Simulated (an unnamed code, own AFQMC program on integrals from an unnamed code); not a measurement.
# CHSi (doublet): quantum Monte Carlo beside coupled cluster at distance Si1–C2 = 4.759 Å, 6-31G

Aim: compute CHSi (doublet) with auxiliary-field quantum Monte Carlo on the same integrals as coupled cluster, and set the energies side by side.

Computed with the unnamed code, Gaussian basis, and an in-house AFQMC program on its integrals; all values are calculated. Level: 6-31G, frozen cores.

Plan: Full CI; PBE (unrestricted); CCSD(T) on UHF; Full CI in the symmetry of the determinant; Full CI; Full CI (quartet); r2SCAN (unrestricted); PBE0 (unrestricted); CCSDT(Q) on UHF; B3LYP (unrestricted); wB97M-V (unrestricted); B2PLYP (unrestricted); CCSDTQ on UHF; Phaseless AFQMC, CISD trial on UHF; Phaseless AFQMC, CID trial on UHF; Full CI; Phaseless AFQMC, CISD trial on ROHF.

7 further runs of the same task are left out: 2 for a known fault of the program, 5 that didn't finish. Runs told in other sessions of the task aren't counted.

### Step 1. The geometry

The geometry derives from a PBE0/def2-TZVP stationary point (not a proven minimum). One bond is set to the value named and the two fragments are kept rigid.

3 atoms, charge 0, spin multiplicity 2.

Atoms are counted from 1 here; the program's logs count them from 0.

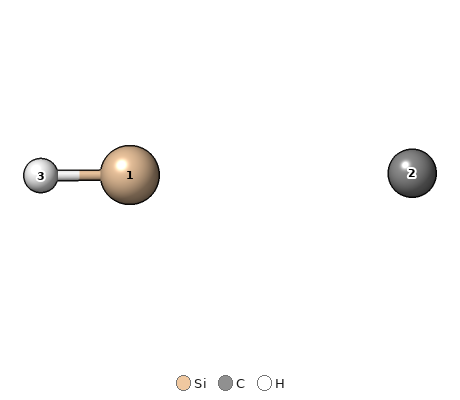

The structure; silicon light orange, carbon grey, hydrogen white; atoms are numbered from 1 in the order of the file.

### Step 2. Full CI

Input file in.yaml:

```yaml
crystal:
  periodic: [false, false, false]
  atoms:
    - {symbol: Si, position_ang: [0.000000, 0.000000, 1.086489]}
    - {symbol: C, position_ang: [0.000000, 0.000000, -3.672511]}
    - {symbol: H, position_ang: [0.000000, 0.000000, 2.586022]}
basis:
  gaussian: {orbitals: 6-31G}
magnetization: {spin_polarized: false, initial_magnetization: 1}
correlation: {method: fci, electrons: outside_noble_gas}
```

The run is started by

```sh
dft run in.yaml --threads 1 --pin off --events-out ev --progress --plain --max-ram 24576MiB --backend cuda --devices 0, --max-vram 18GiB
```

Log, shortened:

```text
Functional definition: HF
  name "HF"
  cite "Fock, Z. Phys. 61, 126 (1930) doi:10.1007/BF01340294"
  parent pbe
[...]
488 factors; integrals over basis functions are off by at most 3.7e-8 eV
[...]
mean field -8897.56774380 eV, -326.9795835968 hartree, gradient 1.2e-6 eV, S^2 0.750000; 18 other end points of the search recorded, 0 dependent functions left out
[...]
determinant -8897.56774380 eV, -326.9795835968 hartree, with singles and doubles -8900.48181757 eV, -327.0866738324 hartree
determinant -8897.56016475 eV, -326.9793050716 hartree, with singles and doubles -8900.47588267 eV, -327.0864557288 hartree
determinant -8897.54178527 eV, -326.9786296382 hartree, with singles and doubles -8900.46298728 eV, -327.0859818322 hartree
determinant -8895.00361642 eV, -326.8853536534 hartree, with singles and doubles -8900.78523868 eV, -327.0978243525 hartree
determinant -8897.56774380 eV, -326.9795835968 hartree, with singles and doubles -8900.51723866 eV, -327.0879755336 hartree
determinant -8897.56016475 eV, -326.9793050716 hartree, with singles and doubles -8900.51109609 eV, -327.0877497983 hartree
determinant -8897.54178527 eV, -326.9786296382 hartree, with singles and doubles -8900.50159492 eV, -327.0874006365 hartree
determinant -8895.00361642 eV, -326.8853536534 hartree, with singles and doubles -8902.23548718 eV, -327.1511200019 hartree
unrestricted determinant -8900.02324545 eV, -327.0698216179 hartree, S^2 1.7554
6 core orbitals not correlated: weight in the atoms' cores, before any rotation towards them, 1.000 or more for the frozen orbitals, at most 0.000 for the correlated occupied ones
reference -8897.56774380 eV, -326.9795835968 hartree; 5, 4 occupied and 13, 14 virtual orbitals, 488 factors
state -8902.26219137 eV, -327.1521013629 hartree
6 core orbitals not correlated: weight in the atoms' cores, before any rotation towards them, 1.000 or more for the frozen orbitals, at most 0.000 for the correlated occupied ones
state -8902.26213569 eV, -327.1520993166 hartree
Total energy: -8902.26219137 eV, -327.1521013629 hartree
```

It took 19 s on 1 × NVIDIA H100 80GB HBM3 with 1 thread of AMD EPYC 7R13 (Zen 3), shared host; peak host memory 1.5 GiB.

From the report: 6,554,240 determinants, symmetry B1.

### Step 3. PBE (unrestricted)

in.yaml, as its differences from that of step 2:

```diff
@@ -8,3 +8,4 @@
   gaussian: {orbitals: 6-31G}
-magnetization: {spin_polarized: false, initial_magnetization: 1}
-correlation: {method: fci, electrons: outside_noble_gas}
+magnetization: {spin_polarized: true, initial_magnetization: 1}
+hamiltonian: {xc: {name: PBE}}
+output: {orbitals: {seedname: orbitals}}
```

The run is started by

```sh
dft run in.yaml --threads 1 --pin off --events-out ev --progress --plain --max-ram 8192MiB --backend cpu
```

Log, shortened:

```text
Functional definition: PBE
  name "PBE"
  cite "Perdew, Burke & Ernzerhof, Phys. Rev. Lett. 77, 3865 (1996) doi:10.1103/PhysRevLett.77.3865"
  parent pbe
[...]
299 factors; integrals over basis functions are off by at most 2.1e-4 eV
[...]
mean field -8913.90361446 eV, -327.5799157706 hartree, gradient 4.5e-6 eV, S^2 1.752253; 20 other end points of the search recorded, 0 dependent functions left out
reference -8913.90365003 eV, -327.5799170778 hartree; 11, 10 occupied and 13, 14 virtual orbitals, 299 factors
Total energy: -8913.90365003 eV, -327.5799170778 hartree
```

It took 9.5 s on 1 thread of AMD EPYC 7R13 (Zen 3), shared host; peak memory 1.5 GiB.

From the report: ⟨S²⟩ of the determinant 1.752 (pure doublet: 0.75). The determinant of PBE (⟨S²⟩ 1.75) is far from a pure spin state, so its energy mixes those of several spin states; that is harmless only where they are near-degenerate.

### Step 4. CCSD(T) on UHF

in.yaml, as its differences from that of step 3:

```diff
@@ -9,3 +9,2 @@
 magnetization: {spin_polarized: true, initial_magnetization: 1}
-hamiltonian: {xc: {name: PBE}}
-output: {orbitals: {seedname: orbitals}}
+correlation: {method: ccsd_t, electrons: outside_noble_gas, hamiltonian_folder: ham}
```

The run is started by

```sh
dft run in.yaml --threads 1 --pin off --events-out ev --progress --plain --max-ram 24576MiB --backend cuda --devices 0, --max-vram 18GiB
```

Log, shortened:

```text
Functional definition: HF
  name "HF"
  cite "Fock, Z. Phys. 61, 126 (1930) doi:10.1007/BF01340294"
  parent pbe
[...]
299 factors; integrals over basis functions are off by at most 2.1e-4 eV
[...]
mean field -8900.02321855 eV, -327.0698206293 hartree, gradient 2.1e-9 eV, S^2 1.755352; 39 other end points of the search recorded, 0 dependent functions left out
determinant -8900.02321855 eV, -327.0698206293 hartree, with singles and doubles -8902.23630228 eV, -327.1511499565 hartree
determinant -8900.00892193 eV, -327.0692952382 hartree, with singles and doubles -8902.22533889 eV, -327.1507470593 hartree
determinant -8900.00549655 eV, -327.0691693577 hartree, with singles and doubles -8902.22197394 eV, -327.1506233996 hartree
determinant -8899.26537322 eV, -327.0419703269 hartree, with singles and doubles -8901.13299793 eV, -327.1106042692 hartree
[...]
determinant -8899.17190081 eV, -327.0385352795 hartree, with singles and doubles -8902.07545793 eV, -327.1452390354 hartree
determinant -8899.17169169 eV, -327.0385275944 hartree, with singles and doubles -8902.07578328 eV, -327.1452509920 hartree
determinant -8899.16944830 eV, -327.0384451514 hartree, with singles and doubles -8902.07216253 eV, -327.1451179318 hartree
determinant -8899.16816874 eV, -327.0383981284 hartree, with singles and doubles -8902.07191595 eV, -327.1451088699 hartree
6 core orbitals not correlated: weight in the atoms' cores, before any rotation towards them, 1.000 or more for the frozen orbitals, at most 0.000 for the correlated occupied ones
reference -8900.02321855 eV, -327.0698206293 hartree; 5, 4 occupied and 13, 14 virtual orbitals, 299 factors
second order -1.44028200 eV of doubles, -0.00000000 eV of singles
cycle   1  -2.21281616 eV  change   -4.0e-6 eV  update   7.6e-6
perturbative correction -0.01812640 eV, -0.0006661330 hartree
Total energy: -8902.25416111 eV, -327.1518062563 hartree
```

Run time: 11 s. Hardware: 1 × NVIDIA H100 80GB HBM3 with 1 thread of AMD EPYC 7R13 (Zen 3), shared host; peak host memory 1.5 GiB.

From the report: ⟨S²⟩ of the determinant 1.755 (pure doublet: 0.75); correlation -2.2309 eV; T1 0.007; largest double amplitude 0.13. The determinant of CCSD(T) (⟨S²⟩ 1.76) is far from a pure spin state, so its energy mixes those of several spin states; high orders of coupled cluster remove much of that, low ones don't.

This run also writes the integrals to the folder ham.

### Step 5. Full CI in the symmetry of the determinant

Input file in.yaml:

```yaml
crystal:
  periodic: [false, false, false]
  atoms:
    - {symbol: Si, position_ang: [0.000000, 0.000000, 1.086489]}
    - {symbol: C, position_ang: [0.000000, 0.000000, -3.672511]}
    - {symbol: H, position_ang: [0.000000, 0.000000, 2.586022]}
basis:
  gaussian: {orbitals: 6-31G, occupation: {up: {"A1": 7, "B1": 2, "B2": 2}, down: {"A1": 7, "B1": 2, "B2": 1}}}
magnetization: {spin_polarized: false, initial_magnetization: 1}
correlation: {method: fci, electrons: outside_noble_gas}
```

Launched as before.

Log, shortened:

```text
Functional definition: HF
  name "HF"
  cite "Fock, Z. Phys. 61, 126 (1930) doi:10.1007/BF01340294"
  parent pbe
[...]
488 factors; integrals over basis functions are off by at most 3.7e-8 eV
[...]
mean field -8897.56774380 eV, -326.9795835968 hartree, gradient 1.2e-6 eV, S^2 0.750000; 0 other end points of the search recorded, 0 dependent functions left out
[...]
unrestricted determinant -8900.02324545 eV, -327.0698216179 hartree, S^2 1.7554
6 core orbitals not correlated: weight in the atoms' cores, before any rotation towards them, 1.000 or more for the frozen orbitals, at most 0.000 for the correlated occupied ones
reference -8897.56774380 eV, -326.9795835968 hartree; 5, 4 occupied and 13, 14 virtual orbitals, 488 factors
state -8902.26098219 eV, -327.1520569261 hartree
Total energy: -8902.26098219 eV, -327.1520569261 hartree
```

It took 2.9 s on 1 × NVIDIA H100 80GB HBM3 with 1 thread of AMD EPYC 7R13 (Zen 3), shared host; peak host memory 1.5 GiB.

From the report: 6,554,240 determinants, symmetry B2.

### Step 6. Full CI

Input file in.yaml:

```yaml
hamiltonian:
  integrals:
    folder: ../ham
correlation: {method: fci}
```

Launched as before.

Log:

```text
Functional definition: HF
  name "HF"
  cite "Fock, Z. Phys. 61, 126 (1930) doi:10.1007/BF01340294"
  parent pbe
  exchange = exact_x
  correlation = 0
reference -8900.02321855 eV, -327.0698206293 hartree; 5, 4 occupied and 13, 14 virtual orbitals, 299 factors
state -8902.26276960 eV, -327.1521226123 hartree
Total energy: -8902.26276960 eV, -327.1521226123 hartree
```

It took 5.5 s on 1 × NVIDIA H100 80GB HBM3 with 1 thread of AMD EPYC 7R13 (Zen 3), shared host; peak host memory 1.5 GiB.

From the report: 6,554,240 determinants.

### Step 7. Full CI (quartet)

Input file in.yaml:

```yaml
crystal:
  periodic: [false, false, false]
  atoms:
    - {symbol: Si, position_ang: [0.000000, 0.000000, 1.086489]}
    - {symbol: C, position_ang: [0.000000, 0.000000, -3.672511]}
    - {symbol: H, position_ang: [0.000000, 0.000000, 2.586022]}
basis:
  gaussian: {orbitals: 6-31G}
magnetization: {spin_polarized: false, initial_magnetization: 3}
correlation: {method: fci, electrons: outside_noble_gas}
```

Launched as before.

Log, shortened:

```text
Functional definition: HF
  name "HF"
  cite "Fock, Z. Phys. 61, 126 (1930) doi:10.1007/BF01340294"
  parent pbe
[...]
488 factors; integrals over basis functions are off by at most 3.7e-8 eV
[...]
mean field -8899.97564426 eV, -327.0680723063 hartree, gradient 3.5e-10 eV, S^2 3.750000; 17 other end points of the search recorded, 0 dependent functions left out
[...]
determinant -8899.97564426 eV, -327.0680723063 hartree, with singles and doubles -8902.23512467 eV, -327.1511066800 hartree
determinant -8899.96343074 eV, -327.0676234679 hartree, with singles and doubles -8902.22550715 eV, -327.1507532427 hartree
determinant -8899.95974102 eV, -327.0674878733 hartree, with singles and doubles -8902.22179712 eV, -327.1506169016 hartree
determinant -8896.84901527 eV, -326.9531708105 hartree, with singles and doubles -8899.39550037 eV, -327.0467524115 hartree
determinant -8899.97564426 eV, -327.0680723063 hartree, with singles and doubles -8902.23485592 eV, -327.1510968036 hartree
determinant -8899.96343074 eV, -327.0676234679 hartree, with singles and doubles -8902.22562152 eV, -327.1507574456 hartree
determinant -8899.95974102 eV, -327.0674878733 hartree, with singles and doubles -8902.22194211 eV, -327.1506222297 hartree
6 core orbitals not correlated: weight in the atoms' cores, before any rotation towards them, 1.000 or more for the frozen orbitals, at most 0.000 for the correlated occupied ones
reference -8899.97564426 eV, -327.0680723063 hartree; 6, 3 occupied and 12, 15 virtual orbitals, 488 factors
state -8902.26143457 eV, -327.1520735509 hartree
Total energy: -8902.26143457 eV, -327.1520735509 hartree
```

Run time: 8 s. Hardware: 1 × NVIDIA H100 80GB HBM3 with 1 thread of AMD EPYC 7R13 (Zen 3), shared host; peak host memory 1.5 GiB.

From the report: 3,786,944 determinants, symmetry B1.

### Step 8. r2SCAN (unrestricted)

in.yaml, as its differences from that of step 7:

```diff
@@ -8,3 +8,3 @@
   gaussian: {orbitals: 6-31G}
-magnetization: {spin_polarized: false, initial_magnetization: 3}
-correlation: {method: fci, electrons: outside_noble_gas}
+magnetization: {spin_polarized: true, initial_magnetization: 1}
+hamiltonian: {xc: {name: r2SCAN}}
```

The run is started by

```sh
dft run in.yaml --threads 1 --pin off --events-out ev --progress --plain --max-ram 8192MiB --backend cpu
```

Log, shortened:

```text
Functional definition: r2SCAN
  name "r2SCAN"
  cite "Furness, Kaplan, Ning, Perdew & Sun, J. Phys. Chem. Lett. 11, 8208 (2020) doi:10.1021/acs.jpclett.0c02405"
  cite "Furness, Kaplan, Ning, Perdew & Sun, J. Phys. Chem. Lett. 11, 9248 (2020) doi:10.1021/acs.jpclett.0c03077"
  parent r2scan
[...]
299 factors; integrals over basis functions are off by at most 2.1e-4 eV
[...]
mean field -8918.15816841 eV, -327.7362677442 hartree, gradient 4.9e-6 eV, S^2 1.753555; 15 other end points of the search recorded, 0 dependent functions left out
reference -8918.15817937 eV, -327.7362681472 hartree; 11, 10 occupied and 13, 14 virtual orbitals, 299 factors
Total energy: -8918.15817937 eV, -327.7362681472 hartree
```

Run time: 20 s. Hardware: 1 thread of AMD EPYC 7R13 (Zen 3), shared host; peak memory 1.5 GiB.

From the report: ⟨S²⟩ of the determinant 1.754 (pure doublet: 0.75). The determinant of r2SCAN (⟨S²⟩ 1.75) is far from a pure spin state, so its energy mixes those of several spin states; that is harmless only where they are near-degenerate.

### Step 9. PBE0 (unrestricted)

in.yaml, as its differences from that of step 8:

```diff
@@ -9,2 +9,3 @@
 magnetization: {spin_polarized: true, initial_magnetization: 1}
-hamiltonian: {xc: {name: r2SCAN}}
+hamiltonian: {xc: {name: PBE0}}
+output: {orbitals: {seedname: orbitals}}
```

Launched as before.

Log, shortened:

```text
Functional definition: PBE0
  name "PBE0"
  cite "Adamo & Barone, J. Chem. Phys. 110, 6158 (1999) doi:10.1063/1.478522"
  cite "Perdew, Burke & Ernzerhof, Phys. Rev. Lett. 77, 3865 (1996) doi:10.1103/PhysRevLett.77.3865"
  parent pbe
[...]
299 factors; integrals over basis functions are off by at most 2.1e-4 eV
[...]
mean field -8914.94943524 eV, -327.6183489754 hartree, gradient 3.8e-6 eV, S^2 1.751795; 12 other end points of the search recorded, 0 dependent functions left out
reference -8914.94946196 eV, -327.6183499572 hartree; 11, 10 occupied and 13, 14 virtual orbitals, 299 factors
Total energy: -8914.94946196 eV, -327.6183499572 hartree
```

It took 4.7 s on 1 thread of AMD EPYC 7R13 (Zen 3), shared host; peak memory 1.5 GiB.

From the report: ⟨S²⟩ of the determinant 1.752 (pure doublet: 0.75). The determinant of PBE0 (⟨S²⟩ 1.75) is far from a pure spin state, so its energy mixes those of several spin states; that is harmless only where they are near-degenerate.

### Step 10. CCSDT(Q) on UHF

in.yaml, as its differences from that of step 9:

```diff
@@ -9,3 +9,2 @@
 magnetization: {spin_polarized: true, initial_magnetization: 1}
-hamiltonian: {xc: {name: PBE0}}
-output: {orbitals: {seedname: orbitals}}
+correlation: {method: ccsdt_q, electrons: outside_noble_gas}
```

The run is started by

```sh
dft run in.yaml --threads 1 --pin off --events-out ev --progress --plain --max-ram 24576MiB --backend cuda --devices 0, --max-vram 18GiB
```

Log, shortened:

```text
Functional definition: HF
  name "HF"
  cite "Fock, Z. Phys. 61, 126 (1930) doi:10.1007/BF01340294"
  parent pbe
[...]
488 factors; integrals over basis functions are off by at most 3.7e-8 eV
[...]
mean field -8900.02324545 eV, -327.0698216179 hartree, gradient 5.6e-9 eV, S^2 1.755352; 41 other end points of the search recorded, 0 dependent functions left out
determinant -8900.02324545 eV, -327.0698216179 hartree, with singles and doubles -8902.23632903 eV, -327.1511509395 hartree
determinant -8900.00895307 eV, -327.0692963828 hartree, with singles and doubles -8902.22536979 eV, -327.1507481948 hartree
determinant -8900.00552771 eV, -327.0691705028 hartree, with singles and doubles -8902.22200490 eV, -327.1506245374 hartree
determinant -8899.26540788 eV, -327.0419716008 hartree, with singles and doubles -8901.13303338 eV, -327.1106055720 hartree
[...]
determinant -8899.17193256 eV, -327.0385364462 hartree, with singles and doubles -8902.07548969 eV, -327.1452402026 hartree
determinant -8899.16948253 eV, -327.0384464093 hartree, with singles and doubles -8902.07219961 eV, -327.1451192945 hartree
determinant -8899.16820116 eV, -327.0383993198 hartree, with singles and doubles -8902.07194773 eV, -327.1451100381 hartree
6 core orbitals not correlated: weight in the atoms' cores, before any rotation towards them, 1.000 or more for the frozen orbitals, at most 0.000 for the correlated occupied ones
reference -8900.02324545 eV, -327.0698216179 hartree; 5, 4 occupied and 13, 14 virtual orbitals, 488 factors
second order -1.44030475 eV of doubles, -0.00000000 eV of singles
cycle   1  -1.90419302 eV  change   -4.6e-1 eV  update   6.6e-2
[...]
cycle  35  -2.23842144 eV  change   -3.3e-8 eV  update   6.6e-7
perturbative correction -0.00071555 eV, -0.0000262960 hartree
Total energy: -8902.26238244 eV, -327.1521083846 hartree
```

Run time: 11 s. Hardware: 1 × NVIDIA H100 80GB HBM3 with 1 thread of AMD EPYC 7R13 (Zen 3), shared host; peak host memory 1.5 GiB.

From the report: ⟨S²⟩ of the determinant 1.755 (pure doublet: 0.75); correlation -2.2391 eV; T1 0.007; largest double amplitude 0.13. The determinant of CCSDT(Q) (⟨S²⟩ 1.76) is far from a pure spin state, so its energy mixes those of several spin states; high orders of coupled cluster remove much of that, low ones don't.

### Step 11. B3LYP (unrestricted)

in.yaml, as its differences from that of step 10:

```diff
@@ -9,2 +9,2 @@
 magnetization: {spin_polarized: true, initial_magnetization: 1}
-correlation: {method: ccsdt_q, electrons: outside_noble_gas}
+hamiltonian: {xc: {name: B3LYP}}
```

The run is started by

```sh
dft run in.yaml --threads 1 --pin off --events-out ev --progress --plain --max-ram 8192MiB --backend cpu
```

Log, shortened:

```text
Functional definition: B3LYP
  name "B3LYP"
  cite "Stephens, Devlin, Chabalowski & Frisch, J. Phys. Chem. 98, 11623 (1994) doi:10.1021/j100096a001"
  cite "Becke, Phys. Rev. A 38, 3098 (1988) doi:10.1103/PhysRevA.38.3098"
  cite "Lee, Yang & Parr, Phys. Rev. B 37, 785 (1988) doi:10.1103/PhysRevB.37.785"
  cite "Vosko, Wilk & Nusair, Can. J. Phys. 58, 1200 (1980) doi:10.1139/p80-159"
[...]
299 factors; integrals over basis functions are off by at most 2.1e-4 eV
[...]
mean field -8920.41358963 eV, -327.8191529453 hartree, gradient 3.4e-6 eV, S^2 1.751680; 13 other end points of the search recorded, 0 dependent functions left out
reference -8920.41382209 eV, -327.8191614881 hartree; 11, 10 occupied and 13, 14 virtual orbitals, 299 factors
Total energy: -8920.41382209 eV, -327.8191614881 hartree
```

It took 6 s on 1 thread of AMD EPYC 7R13 (Zen 3), shared host; peak memory 1.5 GiB.

From the report: ⟨S²⟩ of the determinant 1.752 (pure doublet: 0.75). The determinant of B3LYP (⟨S²⟩ 1.75) is far from a pure spin state, so its energy mixes those of several spin states; that is harmless only where they are near-degenerate.

### Step 12. wB97M-V (unrestricted)

in.yaml, as its differences from that of step 11:

```diff
@@ -9,2 +9,3 @@
 magnetization: {spin_polarized: true, initial_magnetization: 1}
-hamiltonian: {xc: {name: B3LYP}}
+hamiltonian: {xc: {name: wB97M-V}}
+output: {orbitals: {seedname: orbitals}}
```

Launched as before.

Log, shortened:

```text
Functional definition: wB97M-V
  name "wB97M-V"
  cite "Mardirossian & Head-Gordon, J. Chem. Phys. 144, 214110 (2016) doi:10.1063/1.4952647"
  cite "Becke, J. Chem. Phys. 107, 8554 (1997) doi:10.1063/1.475007"
  cite "Vydrov & Van Voorhis, J. Chem. Phys. 133, 244103 (2010) doi:10.1063/1.3521275"
  # Of w^i u^j: cxij and so on, Table III.
[...]
  gx(w, u) = 1 - cx + cx01*u + cx10*w
  gss(w, u) = css00 + css04*u^4 + css10*w + css20*w^2 + css43*w^4*u^3
  gos(w, u) = cos00 + cos10*w + (cos20 + cos21*u)*w^2 + (cos60 + cos61*u)*w^6
[...]
      + integral(e_c_pw_mod_opposite_spin*gos(b97_w_opposite, b97_u_opposite)) + vv10(b, c)
299 factors; integrals over basis functions are off by at most 2.1e-4 eV
116 factors; integrals over basis functions are off by at most 4.6e-6 eV
[...]
mean field -8918.78760528 eV, -327.7593991226 hartree, gradient 4.9e-6 eV, S^2 1.751340; 10 other end points of the search recorded, 0 dependent functions left out
reference -8918.78763958 eV, -327.7594003830 hartree; 11, 10 occupied and 13, 14 virtual orbitals, 299 factors
Total energy: -8918.78763958 eV, -327.7594003830 hartree
```

Wall time 39 s (1 thread of AMD EPYC 7R13 (Zen 3), shared host); peak memory 1.5 GiB.

From the report: ⟨S²⟩ of the determinant 1.751 (pure doublet: 0.75). The determinant of wB97M-V (⟨S²⟩ 1.75) is far from a pure spin state, so its energy mixes those of several spin states; that is harmless only where they are near-degenerate.

(Continued in part 2 of 2.)
